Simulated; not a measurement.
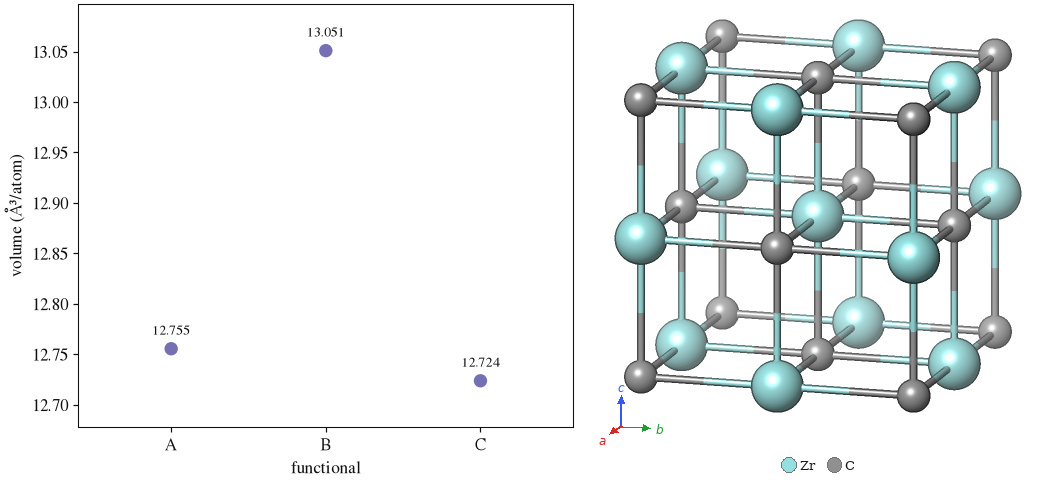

The picture above shows the volume by functional for ZrC, space group Fm-3m (No. 225). The labels are replaced by letters. In alphabetical order the cases are: PBE; PBE+D3(BJ); PBEsol. The conventional cell is drawn beside the plot.

Starting cell:
```
Zr C
1.0
     0.00000    2.36500    2.36500
     2.36500    0.00000    2.36500
     2.36500    2.36500    0.00000
Zr C
1 1
Direct
  0.50000 0.50000 0.50000
  0.00000 0.00000 0.00000
```

Calculation: volume and cell lengths of one structure relaxed by several density functionals; plane waves with PAW datasets, Γ-centred k mesh. All runs: no spin polarisation.

occupations Gaussian; smearing width 0.1 eV.

The space group named is that of the starting cell.

Q: Which letter stands for which functional?

A: A: PBE+D3(BJ) (12.8 Å³/atom); B: PBE (13.1 Å³/atom); C: PBEsol (12.7 Å³/atom).

Timing: 3 of the runs behind this (inputs of 2 atoms) needed 15 to 21 s of wall time each, on one thread of Arm Neoverse V1 or Intel Xeon Platinum 8259CL (Skylake/Cascade Lake). The hosts were shared, and the program was a development build.
